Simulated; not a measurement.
# Optical absorption of LiTaO₃ by r²SCAN, LDA and PBEsol

LiTaO₃ (space group R3c, No. 161), a = 5.154 Å and c = 13.783 Å. The same cell was run with r²SCAN, LDA and PBEsol on 6 × 6 × 6 k-points with the bands interpolated in between, for independent particles. The plot shows ε₂ for a field across the optic axis.

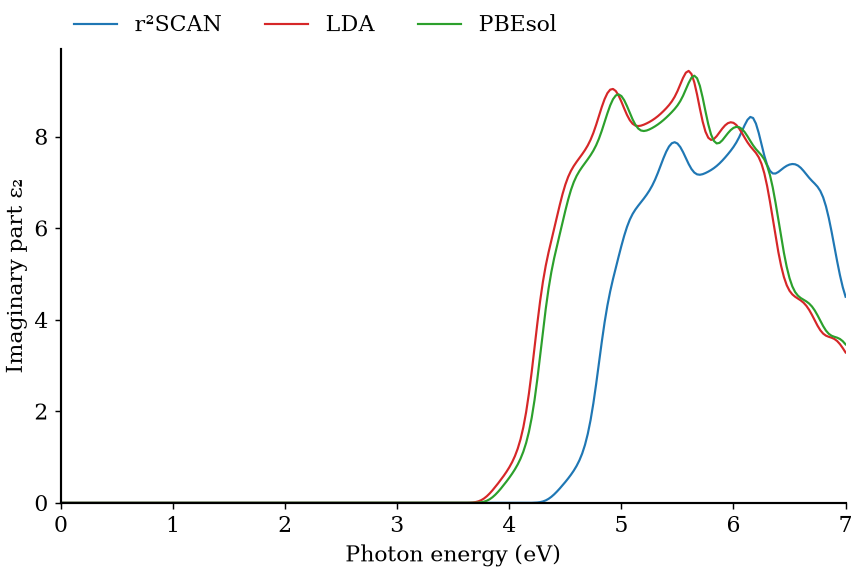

```
functional  smallest vertical gap (eV)  ε∞, field across the optic axis
    r²SCAN                        4.37                             4.77
       LDA                        3.80                             5.45
    PBEsol                        3.86                             5.38
```

r²SCAN opens the widest vertical gap, 4.37 eV, 0.57 eV more than LDA, and has the lowest ε∞. Moved up by 0.55 eV, the curve of LDA stays within 12 % of the tallest peak from that of r²SCAN. Excitons are missing, so measured absorption is stronger near its onset. Local fields are left out. All of these functionals as a rule give too small a gap. Spin–orbit coupling, sizeable for Ta, isn't included.

Unless a measurement is named, the values are calculated.

Wall times of the underlying runs (SCF, optical response and bands, LiTaO3, 10 atoms, k-mesh 5×5×5, dense mesh 6×6×6), all on 4 threads of Arm Neoverse V1, shared host:

| level | cutoff | wall time |
| --- | --- | --- |
| PBEsol | 420 eV | 51 s |
| LDA | 420 eV | 50 s |
| r2SCAN | 500 eV | 80 s |
